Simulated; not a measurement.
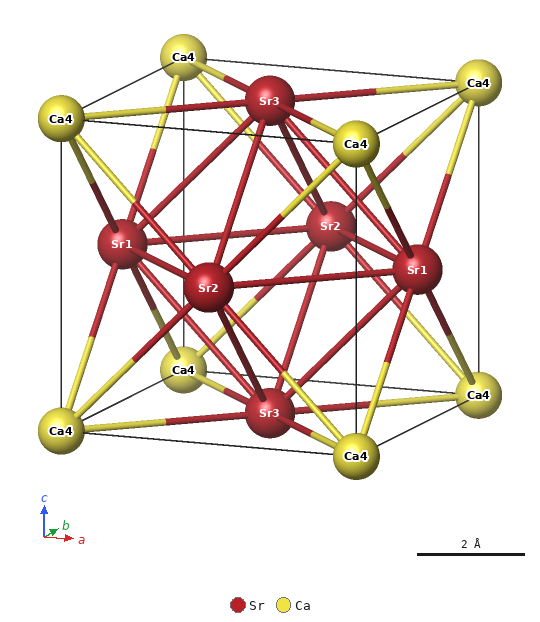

*The input geometry (ball-and-stick view of the cell of the calculation, seen slightly off an axis; atoms are numbered from 1 in the order of the input).*

# Sr3Ca: single-point calculation

Sr3Ca (Pm-3m, 4 atoms in the cell), computed with DFT PBEsol, scalar-relativistic, plane waves, PAW, no spin polarisation.

The structure derives from a Materials Project entry. Figures and captions count atoms from 1; the log counts them from 0 in places.

What the program printed:
```
Engine: dft, aarch64-unknown-linux-gnu
Pseudopotentials: kind: paw
Pseudopotential: Sr, paw, valence charge 10, recommended cutoff 420 eV (normal), Sr.paw
Pseudopotential: Ca, paw, valence charge 10, recommended cutoff 420 eV (normal), Ca.paw
Functional definition: PBEsol
  exchange = pbesol_x
  correlation = pbesol_c
Crystal: 4 atoms, lattice volume = 214.788 Å³
Basis set: ecut = 420 eV, 4169 PW (Γ), exchange–correlation on 90×90×90 points (8 copies of the dense FFT grid, shifted against one another)
Bands: 24, of which v1, the nominal top of the filled ones, is band 20 counted from 1 (19 counted from 0)
Symmetry: 48 space group operations
Space group: Pm-3m (ITA 221), of the structure as read, at distance tolerance 6.0e-5 Å
k-points: 20 of 216
Non-local potential: Sr, projectors of the file, l = 0: 3, l = 1: 2, l = 2: 2
Non-local potential: Ca, projectors of the file, l = 0: 3, l = 1: 2, l = 2: 2
PAW form: soft (Blöchl's): semilocal exchange-correlation on the pseudo side does not see the compensation charge
PAW frozen core: Sr, regenerated for the run's functional, and the local potential with it (the file was generated under x = pbe(κ = 0.804, μ = 0.2195149727645171), c = pbe(β = 0.06672455060314922))
PAW frozen core: Ca, regenerated for the run's functional, and the local potential with it (the file was generated under x = pbe(κ = 0.804, μ = 0.2195149727645171), c = pbe(β = 0.06672455060314922))
PAW one-centre angular grid: Sr, 110 points (default); XC on 64 Gauss nodes
PAW one-centre angular grid: Ca, 110 points (default); XC on 64 Gauss nodes
Initial density: superposition of atomic densities (neutral atoms: chi_scale 0, normalization atom), corrected by the library's trained network
Initial wavefunctions: pseudopotential atomic-orbital guess
Functional: x = pbesol(κ = 0.804, μ = 0.12345679012345678), c = pbesol(β = 0.046)
SCF iter   1: F=—  HF=-12270.256507 eV  |F-HF|=—  |Δ(HF+E_count)|=         —  Δρ=1.60e-3  dr2=1.05e-2  ethr=1.77e-3  ⟨swp⟩=10.7  Hψ=6213  notcnv=0
automatic band count: the SCF goes on with 28 bands, as 24 were too few: the levels above may hold too much charge
preconditioner: auto → Kerker (q_TF=auto, 2.062 Å⁻¹)  [metal: Δε(μ)=0.007 eV  Ē_g=2.336 eV  σ=0.050 eV  W_gap=0.08  n_scr=26 (ndim 8)  ℏωp=7.2 eV  f_vac=0.000  D(μ)=9.83/eV (n_scr^D=80)]
SCF iter   2: F=—  HF=-12270.257527 eV  |F-HF|=—  |Δ(HF+E_count)|=   1.02e-3  Δρ=8.14e-4  dr2=3.77e-3  ethr=2.63e-5  ⟨swp⟩=3.2  Hψ=1267  notcnv=0  defer=28
SCF iter   3: F=—  HF=-12270.256725 eV  |F-HF|=—  |Δ(HF+E_count)|=   8.02e-4  Δρ=1.63e-4  dr2=9.35e-5  ethr=9.43e-6  ⟨swp⟩=2.2  Hψ=912  notcnv=0  defer=28
SCF iter   4: F=—  HF=-12270.256623 eV  |F-HF|=—  |Δ(HF+E_count)|=   1.02e-4  Δρ=5.55e-5  dr2=1.72e-5  ethr=2.34e-7  ⟨swp⟩=2.1  Hψ=840  notcnv=0  defer=29
SCF iter   5: F=—  HF=-12270.256619 eV  |F-HF|=—  |Δ(HF+E_count)|=   3.20e-6  Δρ=1.53e-5  dr2=1.37e-6  ethr=4.30e-8  ⟨swp⟩=2.0  Hψ=612  notcnv=0  defer=29
SCF iter   6: F=-12270.256619 eV  HF=-12270.256619 eV  |F-HF|=3.57e-9  |Δ(HF+E_count)|=   1.57e-7  Δρ=2.58e-6  dr2=1.41e-8  ethr=2.50e-10  ⟨swp⟩=11.4  Hψ=3269  notcnv=0
SCF 1 converged in 6 iterations: F = -12270.256619 eV  dr2 = 1.41e-8
  greatest PAW one-centre occupation: 0.996 electrons in one spin orbital (limit 2), on the Ca atom at site 3 (counted from 0), in its partial waves of l = 0
```

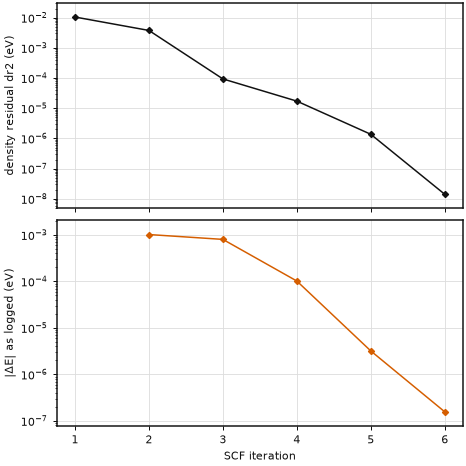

*Convergence of the self-consistent field: density residual dr2 and size of the energy change against the SCF iteration.*

The residual falls at every step.

```
SCF converged after 6 iterations
Free energy (F): -12270.256619 eV
Harris-Foulkes:  -12270.256619 eV  (|F-HF|=3.57e-9)
Internal energy: -12270.244413 eV  (E = F + TS)
E sigma→0 (E₀):  -12270.250516 eV
Entropy (-TS):   -0.012206 eV (-3.052 meV/atom)
Fermi energy:    4.698136 eV
--- Per-component energies (eV) ---
  E_band       = -598.069627
  E_kinetic    = 997.557439
  E_local      = -3217.240414  (includes V_loc(G=0)·N_el)
  E_nonlocal   = 677.234541
  E_hartree    = 888.392286
  E_xc         = -641.567535
  E_vxc        = -642.516706  (∫ρ·V_xc dr)
  E_paw        = -8770.329741  (= ΣΔE_a)
  E_vpaw       = -189.889526  (= ΣTr[D̂ρ^β])
  E_aug_tail   = -0.000010  (compensation charges beyond the density's cutoff)
  E_ewald      = -2204.812817
  E_core_change = 0.521837  (= ΣΔE_core)
  E_smearing   = -0.012206  (= −TS)
  E_closure    = 0.000000  (closes the sum)
  Σ components = -12270.256619   (vs F -12270.256619, Δ=0.00e0)
--- Forces (eV/Å), atoms counted from 1 ---
  atom   1  Sr     0.00000000     0.00000000     0.00000000
  atom   2  Sr     0.00000000    -0.00000000    -0.00000000
  atom   3  Sr     0.00000000     0.00000000     0.00000000
  atom   4  Ca    -0.00000000     0.00000000    -0.00000000
  max |Σ_I F_I| component: 3.68e-30 eV/Å
--- Stress (GPa, compression-positive) ---
       -1.056261      -0.000000       0.000000
       -0.000000      -1.056261       0.000000
        0.000000       0.000000      -1.056261
  P = ⅓ Tr σ = -1.0563 GPa (-10.563 kbar)
--- Band table (eV; the first three rows and the last of 20) ---
  k-point 0: bands = ["-37.6172", "-31.7833", "-31.7677", "-31.7677", "-18.6628", "-18.6628", "-18.6628", "-13.8474", "-13.8474", "-13.8474", "-13.7540", "-13.7540", "-13.7540", "-13.7047", "-13.7047", "-13.7047", "1.0326", "3.9856", "4.2288", "4.2288", "5.1292", "5.1292", "5.1292", "5.6533", "5.6533", "5.6533", "6.9426", "6.9426"]
  k-point 1: bands = ["-37.6172", "-31.7824", "-31.7686", "-31.7677", "-18.6629", "-18.6628", "-18.6628", "-13.8421", "-13.8421", "-13.8387", "-13.7557", "-13.7557", "-13.7546", "-13.7151", "-13.7085", "-13.7085", "1.1792", "3.7958", "4.2054", "4.3617", "5.1438", "5.1438", "5.2155", "5.6053", "5.6053", "5.7875", "6.7602", "7.0049"]
  k-point 2: bands = ["-37.6172", "-31.7800", "-31.7710", "-31.7677", "-18.6630", "-18.6628", "-18.6628", "-13.8295", "-13.8295", "-13.8142", "-13.7611", "-13.7611", "-13.7556", "-13.7429", "-13.7161", "-13.7161", "1.6048", "3.0639", "4.5051", "4.6983", "5.1863", "5.1863", "5.4675", "5.4988", "5.4988", "6.1768", "6.3327", "7.1841"]
  k-point 19: bands = ["-37.6172", "-31.7729", "-31.7729", "-31.7729", "-18.6632", "-18.6632", "-18.6632", "-13.9008", "-13.8286", "-13.8286", "-13.8286", "-13.7150", "-13.7150", "-13.7055", "-13.7055", "-13.7055", "3.4022", "3.6927", "3.6927", "3.6927", "4.6526", "4.6526", "4.6526", "4.8368", "6.6726", "6.6726", "6.7879", "6.7879"]
--- Bader charges: 4 sites ---
  site symbol  charge [e]  shift [e]
     0     Sr      0.2096     0.0000
     1     Sr      0.2096     0.0000
     2     Sr      0.2096     0.0000
     3     Ca     -0.6287     0.0000
  estimated error of the sums over rays = 1.9e-4 e
```

This output came from the following input.

The input:
```yaml
crystal:
  lattice:
    - [5.9887522367, 0.0, 0.0]
    - [0.0, 5.9887522367, 0.0]
    - [0.0, 0.0, 5.9887522367]
  atoms:
    - { symbol: Sr, position: [0.0, 0.5, 0.5] }
    - { symbol: Sr, position: [0.5, 0.0, 0.5] }
    - { symbol: Sr, position: [0.5, 0.5, 0.0] }
    - { symbol: Ca, position: [0.0, 0.0, 0.0] }
basis:
  ecutwfc: 420
  fft_grid_basis: typed
kpoints:
  mp_grid: { grid: [6, 6, 6] }
hamiltonian:
  xc: pbesol
  pseudopotentials: { kind: paw }
scf:
  occupations: { method: gaussian, width: 0.05 }
output:
  forces: true
  stress: true
  eigenvalues: true
  bader: true
  write_density: true
  volumetric_format: npy
```

Run as:
```bash
dft run input.yaml --threads 1 --pin off --max-ram 2560MiB --backend cpu --events-out ev --progress --plain --runs-dir out
```

Results in brief:

```json
{"quantity": "outcome", "value": "converged"}
{"quantity": "space group (tolerance 0.01 Å)", "value": "Pm-3m (221)"}
{"quantity": "electrons treated", "value": "40"}
{"quantity": "free energy", "value": "−12270.2566 eV"}
{"quantity": "Fermi energy", "value": "4.698 eV"}
{"quantity": "gap on the k-point mesh", "value": "none (metallic)"}
{"quantity": "pressure", "value": "−1.06 GPa"}
{"quantity": "largest force (length of the vector)", "value": "under 0.001 eV/Å"}
{"quantity": "hardware", "value": "1 thread of Arm Neoverse N1, 98 GiB of memory available, shared host"}
{"quantity": "wall time", "value": "31 s"}
{"quantity": "peak memory", "value": "0.41 GiB"}
```
